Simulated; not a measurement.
# Single-point calculation of PbI$_{2}$

PbI$_{2}$ (P-3m1, 3 atoms in the cell), computed with DFT, PBEsol, all-electron LAPW, scalar-relativistic; levels at fixed fractional wave vectors of a strained or displaced cell, no spin polarisation.

The structure derives from an entry of the Crystallography Open Database. It belongs to a series of runs on one base structure; here: film at in-plane strain -0.005.

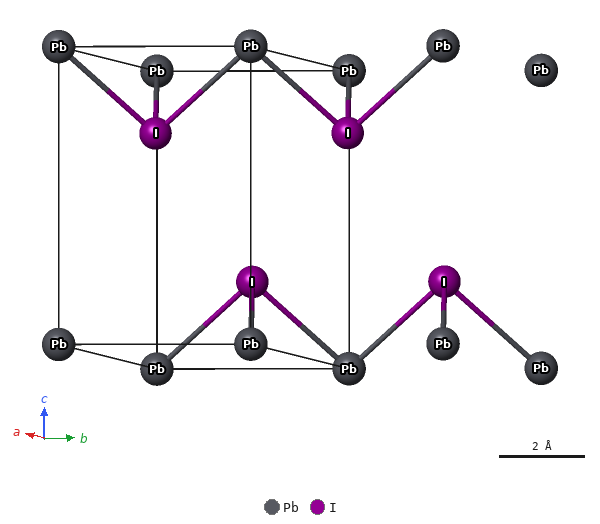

Fig. 1: The structure as given in the input (ball-and-stick view of the cell of the calculation, repeated 1 × 2 × 1, seen at an oblique angle). Near neighbours in the crystal (not all of them lie inside the picture): Pb has 6 I at 3.21 Å; I has 3 Pb at 3.21 Å.

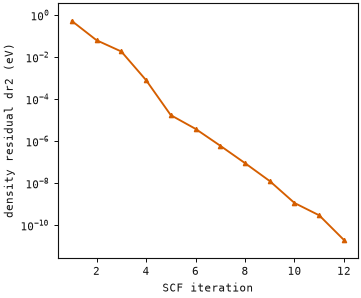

Fig. 2: Convergence of the self-consistent field: density residual dr2 against the SCF iteration. The residual falls at every step.

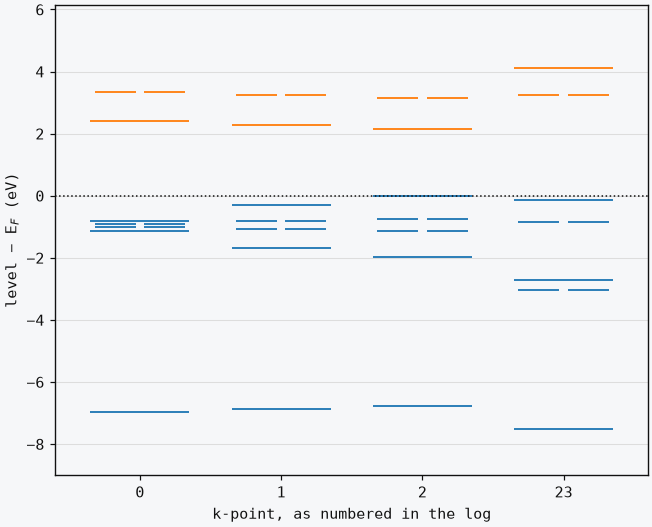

Fig. 3: Kohn–Sham levels near the Fermi level (dotted) at the few k-points that the log prints; levels within 0.02 eV of each other stand side by side. Among these points the highest filled and lowest empty levels are 2.15 eV apart, which is the gap on the mesh.

The input that produced these results follows, with the program's output.

**Input file**
```yaml
crystal:
  lattice:
    - [4.52254913306, 0.0, 0.0]
    - [-2.26127456653, 3.91664243909, 0.0]
    - [0.0, 0.0, 7.08886192216]
  atoms:
    - { symbol: Pb, position: [0.0, 0.0, 0.0] }
    - { symbol: I, position: [0.333333333333, 0.666666666667, 0.264168965954] }
    - { symbol: I, position: [0.666666666667, 0.333333333333, 0.735831034046] }
kpoints:
  mp_grid: { grid: [6, 6, 4] }
scf:
  occupations: { method: fixed }
  convergence: { dr2_threshold: 1.0e-10 }
hamiltonian:
  xc: pbesol
  pseudopotentials: { kind: all_electron, lapw: { basis_error: 0.0005 } }
output:
  forces: true
  stress: true
  eigenstates:
    kpoints:
      - [0.0, 0.0, 0.0]
      - [0.0, 0.0, 0.5]
      - [0.5, -0.5, 0.0]
      - [0.0, 0.5, 0.0]
      - [0.5, 0.0, 0.0]
      - [-0.188925402, 0.188925402, 0.227833542]
      - [0.0, -0.188925402, 0.227833542]
      - [-0.188925402, 0.0, -0.227833542]
      - [-0.5, 0.0, -0.5]
      - [-0.5, 0.5, 0.5]
      - [0.0, -0.5, 0.5]
  eigenvalues: true
```

Launch command:
```bash
dft run input.yaml --threads 1 --pin off --max-ram 3072MiB --backend cpu --events-out ev --progress --plain --runs-dir out
```

**Output**
```
LAPW: plane waves up to 7.127 Å⁻¹, error target 5.0e-4 eV per atom; small_component_spin mean_spin; I in spheres of 1.562 Å, 25 of its electrons in bands, Dirac shells []; Pb in spheres of 1.651 Å, 36 of its electrons in bands, Dirac shells [] (how accurate: hamiltonian.pseudopotentials.lapw.basis_error, Limitations)
Engine: dft, aarch64-unknown-linux-gnu
Pseudopotentials: kind: all_electron
Pseudopotential: Pb, LAPW, valence charge 36, lapw/all_electron/scalar/gaussian/Pb, Koelling and Harmon's equation, gaussian nucleus
Pseudopotential: I, LAPW, valence charge 25, lapw/all_electron/scalar/gaussian/I, Koelling and Harmon's equation, gaussian nucleus
Functional definition: PBEsol
  exchange = pbesol_x
  correlation = pbesol_c
davidson cushion auto → on  (no smearing: the cushion is to keep the highest requested band from converging to the state above it; pin scf.eigensolver.cushion to override)
Crystal: 3 atoms, lattice volume = 125.566 Å³
Basis set: ecut = 193.49812231972098 eV, 761 PW (Γ), exchange–correlation at level 2
Bands: 52, of which v1, the nominal top of the filled ones, is band 43 counted from 1 (42 counted from 0)
Symmetry: 12 space group operations
Space group: P-3m1 (ITA 164), of the structure as read, at distance tolerance 5.0e-5 Å
k-points: 24 of 144
Non-local potential: Pb, projectors of the file, none
Non-local potential: I, projectors of the file, none
Initial density: superposition of atomic densities (chi_scale 0.1, normalization cell, long waves kept (reshape's long-wave potential 0.15 eV rms))
Initial wavefunctions: plane waves of lowest kinetic energy (no species holds an atomic orbital)
Functional: x = pbesol(κ = 0.804, μ = 0.12345679012345678), c = pbesol(β = 0.046)
iter 1 solved again at ethr=6.27e-4 eV; its pass at ethr=1.00e-1 eV (dr2=5.39e-1 eV) is discarded
SCF iter   1: F=—  HF=-955039.735827 eV  |F-HF|=—  |Δ(HF+E_count)|=         —  Δρ=1.18e-2  dr2=5.38e-1  ethr=6.27e-4  ⟨swp⟩=2.7  Hψ=7793  notcnv=0
preconditioner: auto → Resta (q_TF=auto, 2.562 Å⁻¹)  ε∞=2.4  [insulator: Δε(μ)=2.421 eV  Ē_g=14.927 eV  n_scr=34 (ndim 8)  ℏωp=17.5 eV  f_vac=0.249  ε∞_Penn≈2.4]
SCF iter   2: F=—  HF=-955039.582510 eV  |F-HF|=—  |Δ(HF+E_count)|=   1.53e-1  Δρ=5.28e-3  dr2=6.49e-2  ethr=6.26e-4  ⟨swp⟩=3.0  Hψ=3928  notcnv=0
SCF iter   3: F=—  HF=-955039.577695 eV  |F-HF|=—  |Δ(HF+E_count)|=   4.82e-3  Δρ=2.70e-3  dr2=1.89e-2  ethr=7.54e-5  ⟨swp⟩=2.0  Hψ=3864  notcnv=0
iter 4 solved again at ethr=9.52e-7 eV; its pass at ethr=2.20e-5 eV (dr2=8.19e-4 eV) is discarded
SCF iter   4: F=—  HF=-955039.578725 eV  |F-HF|=—  |Δ(HF+E_count)|=         —  Δρ=5.72e-4  dr2=8.20e-4  ethr=9.52e-7  ⟨swp⟩=2.1  Hψ=6628  notcnv=0
the basis was enlarged: its passes take 68.2 KiB over the memory plan, 1 of 1 planned eigensolver slots
SCF iter   5: F=—  HF=-955039.578768 eV  |F-HF|=—  |Δ(HF+E_count)|=   4.31e-5  Δρ=1.02e-4  dr2=1.76e-5  ethr=9.52e-7  ⟨swp⟩=3.0  Hψ=4081  notcnv=0
SCF iter   6: F=—  HF=-955039.578769 eV  |F-HF|=—  |Δ(HF+E_count)|=   9.78e-7  Δρ=4.12e-5  dr2=3.92e-6  ethr=2.04e-8  ⟨swp⟩=3.8  Hψ=4251  notcnv=0
SCF iter   7: F=—  HF=-955039.578770 eV  |F-HF|=—  |Δ(HF+E_count)|=   5.20e-7  Δρ=1.81e-5  dr2=6.16e-7  ethr=4.56e-9  ⟨swp⟩=3.7  Hψ=4187  notcnv=0
SCF iter   8: F=—  HF=-955039.578771 eV  |F-HF|=—  |Δ(HF+E_count)|=   1.65e-6  Δρ=6.04e-6  dr2=9.16e-8  ethr=7.16e-10  ⟨swp⟩=4.0  Hψ=4375  notcnv=0
SCF iter   9: F=—  HF=-955039.578772 eV  |F-HF|=—  |Δ(HF+E_count)|=   1.50e-7  Δρ=2.04e-6  dr2=1.28e-8  ethr=1.06e-10  ⟨swp⟩=4.0  Hψ=4361  notcnv=0
SCF iter  10: F=—  HF=-955039.578772 eV  |F-HF|=—  |Δ(HF+E_count)|=   3.45e-8  Δρ=6.94e-7  dr2=1.16e-9  ethr=1.48e-11  ⟨swp⟩=4.0  Hψ=4380  notcnv=0
SCF iter  11: F=—  HF=-955039.578772 eV  |F-HF|=—  |Δ(HF+E_count)|=   1.86e-9  Δρ=2.98e-7  dr2=2.99e-10  ethr=6.66e-12 (applied; sched 1.35e-12)  ⟨swp⟩=4.0  Hψ=4198  notcnv=0
SCF iter  12: F=-955039.578772 eV  HF=-955039.578772 eV  |F-HF|=9.31e-10  |Δ(HF+E_count)|=   1.63e-9  Δρ=8.90e-8  dr2=2.00e-11  ethr=6.37e-12 (applied; sched 1.00e-12)  ⟨swp⟩=3.5  Hψ=4060  notcnv=0
SCF 1 converged in 12 iterations: F = -955039.578772 eV  dr2 = 2.00e-11
NSCF: frozen V_eff on 11 k-points
SCF converged after 12 iterations
Free energy (F): -955039.578772 eV
Harris-Foulkes:  -955039.578772 eV  (|F-HF|=9.31e-10)
Internal energy: -955039.578772 eV  (E = F + TS)
E sigma→0 (E₀):  -955039.578772 eV
Fermi energy:    7.195043 eV
--- Per-component energies (eV) ---
  E_band       = -5197.461732
  E_kinetic    = 1064420.127468
  E_xc         = -20144.379906
  E_electrostatic = -1999315.326334  (all electrons and nuclei)
  E_smearing   = -0.000000  (= −TS)
  E_closure    = 0.000000  (closes the sum)
  E_atoms      = -955030.282256  (free atoms, spherical and without spin; not in F)
  Σ components = -955039.578772   (vs F -955039.578772, Δ=0.00e0)
  Basis errors (estimates in eV, not in F): energy 2.6e-4 per atom: plane waves 2.4e-4 (1.3e-4 summed), levels above the bands 0.0e0, relativity 3.0e-9, radial functions 1.3e-5, core shells 7.6e-9; eigenvalues (radial functions only) 7.6e-7; not estimated: angular momenta, meshes, grids; target (lapw.basis_error) 5.0e-4; muffin-tin radii I 1.562 Å, Pb 1.651 Å
--- Forces (eV/Å), atoms counted from 1 ---
  atom   1  Pb     0.00000000    -0.00000000     0.00000000
  atom   2  I      0.00000000    -0.00000000     0.00116844
  atom   3  I      0.00000000     0.00000000    -0.00116844
  max |Σ_I F_I| component: 2.31e-18 eV/Å
--- Stress (GPa, compression-positive) ---
        0.128604       0.000000       0.000000
        0.000000       0.128604      -0.000000
        0.000000      -0.000000       0.017259
  P = ⅓ Tr σ = 0.0915 GPa (0.915 kbar)
--- Band table (eV; the first three rows and the last of 24) ---
  k-point 0: bands = ["-166.7209", "-166.7209", "-131.5733", "-120.6247", "-120.6224", "-120.6224", "-120.6216", "-120.6202", "-120.6202", "-120.6200", "-113.7890", "-113.7890", "-113.7834", "-113.7834", "-113.7834", "-113.7834", "-73.3639", "-73.3638", "-73.3638", "-36.7017", "-36.7017", "-36.7016", "-36.7015", "-36.7013", "-36.7013", "-36.6963", "-36.6963", "-36.6963", "-36.6963", "-8.8797", "-8.8797", "-8.8610", "-8.8539", "-8.8539", "-5.0905", "-4.3643", "0.2194", "6.0446", "6.1861", "6.1861", "6.2938", "6.2938", "6.3761", "9.6052", "10.5205", "10.5205", "13.4226", "14.4677", "14.9686", "15.0579", "15.0579", "15.9214"]
  k-point 1: bands = ["-166.7209", "-166.7209", "-131.5733", "-120.6247", "-120.6224", "-120.6224", "-120.6216", "-120.6202", "-120.6202", "-120.6200", "-113.7890", "-113.7890", "-113.7834", "-113.7834", "-113.7834", "-113.7834", "-73.3639", "-73.3638", "-73.3638", "-36.7017", "-36.7017", "-36.7016", "-36.7015", "-36.7014", "-36.7014", "-36.6963", "-36.6963", "-36.6963", "-36.6963", "-8.8797", "-8.8797", "-8.8609", "-8.8539", "-8.8539", "-5.0276", "-4.4563", "0.3127", "5.5073", "6.1067", "6.1067", "6.3923", "6.3923", "6.9018", "9.4798", "10.4356", "10.4356", "13.5575", "14.3128", "14.7302", "14.7302", "15.6276", "16.2021"]
  k-point 2: bands = ["-166.7209", "-166.7209", "-131.5733", "-120.6247", "-120.6224", "-120.6224", "-120.6216", "-120.6202", "-120.6202", "-120.6200", "-113.7890", "-113.7890", "-113.7834", "-113.7834", "-113.7834", "-113.7834", "-73.3639", "-73.3638", "-73.3638", "-36.7016", "-36.7016", "-36.7016", "-36.7016", "-36.7014", "-36.7014", "-36.6963", "-36.6963", "-36.6962", "-36.6962", "-8.8797", "-8.8797", "-8.8609", "-8.8539", "-8.8539", "-4.9371", "-4.5751", "0.4088", "5.2103", "6.0634", "6.0634", "6.4553", "6.4553", "7.1950", "9.3481", "10.3540", "10.3540", "13.4641", "14.5252", "14.5252", "14.9972", "15.4178", "15.9503"]
  k-point 23: bands = ["-166.7209", "-166.7209", "-131.5733", "-120.6247", "-120.6224", "-120.6224", "-120.6216", "-120.6202", "-120.6202", "-120.6200", "-113.7890", "-113.7890", "-113.7834", "-113.7834", "-113.7834", "-113.7834", "-73.3639", "-73.3638", "-73.3638", "-36.7017", "-36.7017", "-36.7017", "-36.7015", "-36.7013", "-36.7013", "-36.6962", "-36.6961", "-36.6961", "-36.6961", "-8.9000", "-8.9000", "-8.8510", "-8.8510", "-8.8462", "-4.2517", "-4.2517", "-0.3269", "4.1596", "4.1596", "4.4658", "6.3481", "6.3481", "7.0538", "10.4328", "10.4328", "11.3143", "14.1330", "14.8300", "14.8300", "15.2427", "16.0218", "16.0218"]
```

**Summary**

| quantity | value |
| --- | --- |
| outcome | converged |
| space group (tolerance 0.01 Å) | P-3m1 (164) |
| electrons in bands (core shells apart) | 86 |
| free energy | −955039.5788 eV |
| Fermi energy | 7.195 eV |
| gap on the k-point mesh | 2.15 eV |
| pressure | 0.09 GPa |
| largest force (length of the vector) | 0.001 eV/Å |
| hardware | 1 thread of Arm Neoverse V1, 112 GiB of memory available, shared host |
| wall time | 45 s |
| peak memory | 0.41 GiB |

**Remarks**

Spin–orbit coupling is left out, which matters for Pb.
